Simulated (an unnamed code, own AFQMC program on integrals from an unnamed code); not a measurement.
**AlBr+ (quartet): quantum Monte Carlo beside coupled cluster at distance Al1–Br2 = 4.683 Å, cc-pVDZ**

How near does AFQMC come to the top of the ladder for AlBr+ (quartet)?

Computed with the unnamed code, Gaussian basis, and an in-house AFQMC program on its integrals; all values are calculated. Level: cc-pVDZ, frozen cores.

Plan: PBE (unrestricted); r2SCAN (unrestricted); PBE0 (unrestricted); B3LYP (unrestricted); wB97M-V (unrestricted); B2PLYP (unrestricted); CCSD(T) on UHF; CCSDT(Q) on UHF; Phaseless AFQMC, CISD trial on UHF; Phaseless AFQMC, single-determinant trial on UHF; Phaseless AFQMC, first-order trial on UHF.

2 further runs of the same task are left out: 2 that didn't finish. Runs told in other sessions of the task aren't counted.

## Step 1: The geometry

The geometry derives from a PBE0/def2-TZVP stationary point (not a proven minimum). One bond is set to the value named and the two fragments are kept rigid. No spin-orbit coupling is included. The filled d shell of Br may be among the frozen orbitals whatever the setting's name suggests.

2 atoms, charge 1, spin multiplicity 4.

Atoms are counted from 1 here; the program's logs count them from 0.

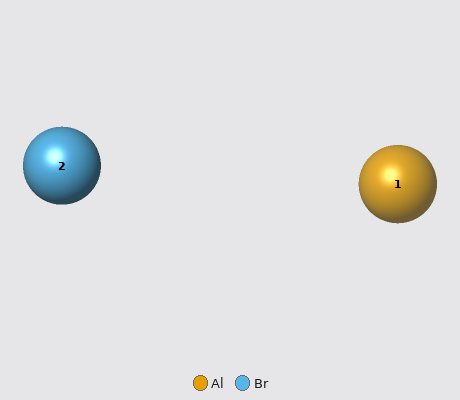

The geometry (aluminium amber, bromine blue); atoms are numbered from 1 in the order of the file.

## Step 2: PBE (unrestricted)

File in.yaml:

```yaml
crystal:
  periodic: [false, false, false]
  atoms:
    - {symbol: Al, position_ang: [0.000000, 0.000000, 0.000000]}
    - {symbol: Br, position_ang: [0.000000, 0.000000, 4.683000]}
basis:
  gaussian: {orbitals: cc-pVDZ}
total_charge: 1
magnetization: {spin_polarized: true, initial_magnetization: 3}
hamiltonian: {xc: {name: PBE}}
output: {orbitals: {seedname: orbitals}}
```

Launch:

```
$ dft run in.yaml --threads 1 --pin off --events-out ev --progress --plain --max-ram 1382MiB
```

Log:

```text
Functional definition: PBE
  name "PBE"
  cite "Perdew, Burke & Ernzerhof, Phys. Rev. Lett. 77, 3865 (1996) doi:10.1103/PhysRevLett.77.3865"
  parent pbe
  parameter kappa = 0.804
  parameter beta = 0.06672455060314922
  exchange = pbe_x(kappa = kappa, mu = beta*pi^2/3)
  correlation = pbe_c(beta = beta)
499 factors; integrals over basis functions are off by at most 2.1e-4 eV
mean field evaluation 1: about -76612.5676 eV, gradient 1.6e1 eV
mean field evaluation 2: about -76544.8932 eV, gradient 5.6e1 eV
mean field evaluation 4: about -76611.4691 eV, gradient 1.3e1 eV
mean field evaluation 8: about -76613.6591 eV, gradient 9.4e0 eV
mean field evaluation 16: about -76615.2275 eV, gradient 8.9e-6 eV
mean field evaluation 32: about -76615.2275 eV, gradient 2.2e-6 eV
mean field evaluation 64: about -76615.1757 eV, gradient 1.3e-1 eV
mean field evaluation 96: about -76615.0725 eV, gradient 1.5e-1 eV
mean field evaluation 128: about -76612.3646 eV, gradient 8.8e0 eV
mean field evaluation 160: about -76615.1726 eV, gradient 1.1e-1 eV
mean field -76615.22751743 eV, -2815.5576795991 hartree, gradient 8.1e-6 eV, S^2 3.752354; 11 other end points of the search recorded, 0 dependent functions left out
reference -76615.22755356 eV, -2815.5576809271 hartree; 25, 22 occupied and 20, 23 virtual orbitals, 499 factors
Total energy: -76615.22755356 eV, -2815.5576809271 hartree
```

It took 14 s on 1 thread of Intel Xeon Platinum 8259CL at 2.50GHz (Skylake/Cascade Lake), shared host.

From the report: ⟨S²⟩ of the determinant 3.752 (pure quartet: 3.75).

## Step 3: r2SCAN (unrestricted)

Edit in.yaml of step 2 so:

```diff
@@ -9,3 +9,2 @@
 magnetization: {spin_polarized: true, initial_magnetization: 3}
-hamiltonian: {xc: {name: PBE}}
-output: {orbitals: {seedname: orbitals}}
+hamiltonian: {xc: {name: r2SCAN}}
```

The command is unchanged.

Log, cut to the lines that bear on the results:

```text
Functional definition: r2SCAN
  name "r2SCAN"
  cite "Furness, Kaplan, Ning, Perdew & Sun, J. Phys. Chem. Lett. 11, 8208 (2020) doi:10.1021/acs.jpclett.0c02405"
  cite "Furness, Kaplan, Ning, Perdew & Sun, J. Phys. Chem. Lett. 11, 9248 (2020) doi:10.1021/acs.jpclett.0c03077"
  parent r2scan
[...]
499 factors; integrals over basis functions are off by at most 2.1e-4 eV
[...]
mean field -76628.14195838 eV, -2816.0322765503 hartree, gradient 2.8e-6 eV, S^2 3.755347; 16 other end points of the search recorded, 0 dependent functions left out
reference -76628.14197133 eV, -2816.0322770261 hartree; 25, 22 occupied and 20, 23 virtual orbitals, 499 factors
Total energy: -76628.14197133 eV, -2816.0322770261 hartree
```

Wall time 30 s (1 thread of Intel Xeon Platinum 8259CL at 2.50GHz (Skylake/Cascade Lake), shared host).

From the report: ⟨S²⟩ of the determinant 3.755 (pure quartet: 3.75).

## Step 4: PBE0 (unrestricted)

Edit in.yaml of step 3 so:

```diff
@@ -9,2 +9,3 @@
 magnetization: {spin_polarized: true, initial_magnetization: 3}
-hamiltonian: {xc: {name: r2SCAN}}
+hamiltonian: {xc: {name: PBE0}}
+output: {orbitals: {seedname: orbitals}}
```

Same command.

Log, cut to the lines that bear on the results:

```text
Functional definition: PBE0
  name "PBE0"
  cite "Adamo & Barone, J. Chem. Phys. 110, 6158 (1999) doi:10.1063/1.478522"
  cite "Perdew, Burke & Ernzerhof, Phys. Rev. Lett. 77, 3865 (1996) doi:10.1103/PhysRevLett.77.3865"
  parent pbe
[...]
499 factors; integrals over basis functions are off by at most 2.1e-4 eV
[...]
mean field -76618.06899616 eV, -2815.6621020164 hartree, gradient 3.2e-6 eV, S^2 3.753596; 9 other end points of the search recorded, 0 dependent functions left out
reference -76618.06902313 eV, -2815.6621030075 hartree; 25, 22 occupied and 20, 23 virtual orbitals, 499 factors
Total energy: -76618.06902313 eV, -2815.6621030075 hartree
```

Run time: 10 s. Hardware: 1 thread of Intel Xeon Platinum 8259CL at 2.50GHz (Skylake/Cascade Lake), shared host.

From the report: ⟨S²⟩ of the determinant 3.754 (pure quartet: 3.75).

## Step 5: B3LYP (unrestricted)

Edit in.yaml of step 4 so:

```diff
@@ -9,3 +9,2 @@
 magnetization: {spin_polarized: true, initial_magnetization: 3}
-hamiltonian: {xc: {name: PBE0}}
-output: {orbitals: {seedname: orbitals}}
+hamiltonian: {xc: {name: B3LYP}}
```

Launched as before.

Log, cut to the lines that bear on the results:

```text
Functional definition: B3LYP
  name "B3LYP"
  cite "Stephens, Devlin, Chabalowski & Frisch, J. Phys. Chem. 98, 11623 (1994) doi:10.1021/j100096a001"
  cite "Becke, Phys. Rev. A 38, 3098 (1988) doi:10.1103/PhysRevA.38.3098"
  cite "Lee, Yang & Parr, Phys. Rev. B 37, 785 (1988) doi:10.1103/PhysRevB.37.785"
  cite "Vosko, Wilk & Nusair, Can. J. Phys. 58, 1200 (1980) doi:10.1139/p80-159"
[...]
499 factors; integrals over basis functions are off by at most 2.1e-4 eV
[...]
mean field -76630.66596346 eV, -2816.1250320261 hartree, gradient 6.6e-6 eV, S^2 3.753396; 16 other end points of the search recorded, 0 dependent functions left out
reference -76630.66618267 eV, -2816.1250400820 hartree; 25, 22 occupied and 20, 23 virtual orbitals, 499 factors
Total energy: -76630.66618267 eV, -2816.1250400820 hartree
```

Run time: 19 s. Hardware: 1 thread of Intel Xeon Platinum 8259CL at 2.50GHz (Skylake/Cascade Lake), shared host.

From the report: ⟨S²⟩ of the determinant 3.753 (pure quartet: 3.75).

## Step 6: wB97M-V (unrestricted)

Edit in.yaml of step 5 so:

```diff
@@ -9,2 +9,3 @@
 magnetization: {spin_polarized: true, initial_magnetization: 3}
-hamiltonian: {xc: {name: B3LYP}}
+hamiltonian: {xc: {name: wB97M-V}}
+output: {orbitals: {seedname: orbitals}}
```

The command is unchanged.

Log, cut to the lines that bear on the results:

```text
Functional definition: wB97M-V
  name "wB97M-V"
  cite "Mardirossian & Head-Gordon, J. Chem. Phys. 144, 214110 (2016) doi:10.1063/1.4952647"
  cite "Becke, J. Chem. Phys. 107, 8554 (1997) doi:10.1063/1.475007"
  cite "Vydrov & Van Voorhis, J. Chem. Phys. 133, 244103 (2010) doi:10.1063/1.3521275"
  # Of w^i u^j: cxij and so on, Table III.
[...]
  gx(w, u) = 1 - cx + cx01*u + cx10*w
  gss(w, u) = css00 + css04*u^4 + css10*w + css20*w^2 + css43*w^4*u^3
  gos(w, u) = cos00 + cos10*w + (cos20 + cos21*u)*w^2 + (cos60 + cos61*u)*w^6
[...]
      + integral(e_c_pw_mod_opposite_spin*gos(b97_w_opposite, b97_u_opposite)) + vv10(b, c)
499 factors; integrals over basis functions are off by at most 2.1e-4 eV
117 factors; integrals over basis functions are off by at most 1.4e-5 eV
[...]
mean field -76624.53025199 eV, -2815.8995487884 hartree, gradient 8.7e-6 eV, S^2 3.753742; 3 other end points of the search recorded, 0 dependent functions left out
reference -76624.53028867 eV, -2815.8995501367 hartree; 25, 22 occupied and 20, 23 virtual orbitals, 499 factors
Total energy: -76624.53028867 eV, -2815.8995501367 hartree
```

It took 18 s on 1 thread of Intel Xeon Platinum 8259CL at 2.50GHz (Skylake/Cascade Lake), shared host.

From the report: ⟨S²⟩ of the determinant 3.754 (pure quartet: 3.75).

## Step 7: B2PLYP (unrestricted)

Edit in.yaml of step 6 so:

```diff
@@ -9,3 +9,3 @@
 magnetization: {spin_polarized: true, initial_magnetization: 3}
-hamiltonian: {xc: {name: wB97M-V}}
-output: {orbitals: {seedname: orbitals}}
+hamiltonian: {xc: {name: B2PLYP}}
+correlation: {electrons: outside_noble_gas}
```

The command is unchanged.

Log, cut to the lines that bear on the results:

```text
Functional definition: B2PLYP
  name "B2PLYP"
  cite "Grimme, J. Chem. Phys. 124, 034108 (2006) doi:10.1063/1.2148954"
  cite "Becke, Phys. Rev. A 38, 3098 (1988) doi:10.1103/PhysRevA.38.3098"
  cite "Lee, Yang & Parr, Phys. Rev. B 37, 785 (1988) doi:10.1103/PhysRevB.37.785"
[...]
499 factors; integrals over basis functions are off by at most 2.1e-4 eV
[...]
mean field -76613.38586642 eV, -2815.4900001728 hartree, gradient 2.6e-9 eV, S^2 3.756962; 11 other end points of the search recorded, 0 dependent functions left out
19 core orbitals not correlated: weight in the atoms' cores, before any rotation towards them, 1.000 or more for the frozen orbitals, at most 0.000 for the correlated occupied ones
reference -76613.38600334 eV, -2815.4900052045 hartree; 6, 3 occupied and 20, 23 virtual orbitals, 499 factors
second order -3.38978548 eV of doubles, -0.00000000 eV of singles
Total energy: -76614.30124542 eV, -2815.5236397306 hartree
```

It took 20 s on 1 thread of Intel Xeon Platinum 8259CL at 2.50GHz (Skylake/Cascade Lake), shared host.

From the report: ⟨S²⟩ of the determinant 3.757 (pure quartet: 3.75).

## Step 8: CCSD(T) on UHF

Edit in.yaml of step 7 so:

```diff
@@ -9,3 +9,2 @@
 magnetization: {spin_polarized: true, initial_magnetization: 3}
-hamiltonian: {xc: {name: B2PLYP}}
-correlation: {electrons: outside_noble_gas}
+correlation: {method: ccsd_t, electrons: outside_noble_gas, hamiltonian_folder: ham}
```

Launched as before.

Log, cut to the lines that bear on the results:

```text
Functional definition: HF
  name "HF"
  cite "Fock, Z. Phys. 61, 126 (1930) doi:10.1007/BF01340294"
  parent pbe
[...]
499 factors; integrals over basis functions are off by at most 2.1e-4 eV
[...]
mean field -76570.38633655 eV, -2813.9097965961 hartree, gradient 5.9e-8 eV, S^2 3.755789; 25 other end points of the search recorded, 0 dependent functions left out
determinant -76570.38633655 eV, -2813.9097965961 hartree, with singles and doubles -76573.41041196 eV, -2814.0209293176 hartree
determinant -76570.37935419 eV, -2813.9095399992 hartree, with singles and doubles -76573.40368009 eV, -2814.0206819260 hartree
determinant -76570.32963875 eV, -2813.9077129907 hartree, with singles and doubles -76573.35428250 eV, -2814.0188665980 hartree
determinant -76570.21888263 eV, -2813.9036427783 hartree, with singles and doubles -76573.23589290 eV, -2814.0145158606 hartree
[...]
determinant -76570.37935419 eV, -2813.9095399992 hartree, with singles and doubles -76573.40472114 eV, -2814.0207201839 hartree
determinant -76570.32963875 eV, -2813.9077129907 hartree, with singles and doubles -76573.35600312 eV, -2814.0189298298 hartree
determinant -76570.21888263 eV, -2813.9036427783 hartree, with singles and doubles -76573.23601032 eV, -2814.0145201756 hartree
determinant -76570.20631182 eV, -2813.9031808095 hartree, with singles and doubles -76573.22557841 eV, -2814.0141368102 hartree
19 core orbitals not correlated: weight in the atoms' cores, before any rotation towards them, 1.000 or more for the frozen orbitals, at most 0.000 for the correlated occupied ones
reference -76570.38633655 eV, -2813.9097965961 hartree; 6, 3 occupied and 20, 23 virtual orbitals, 499 factors
second order -2.58275667 eV of doubles, -0.00000000 eV of singles
cycle   1  -3.02515021 eV  change   -3.0e-6 eV  update   5.5e-6
perturbative correction -0.02638381 eV, -0.0009695871 hartree
Total energy: -76573.43787057 eV, -2814.0219384029 hartree
```

Run time: 28 s. Hardware: 1 thread of Intel Xeon Platinum 8259CL at 2.50GHz (Skylake/Cascade Lake), shared host.

From the report: ⟨S²⟩ of the determinant 3.756 (pure quartet: 3.75); correlation -3.0515 eV; T1 0.014; largest double amplitude 0.05.

This run also writes the integrals to the folder ham.

(Continued in part 2 of 2.)
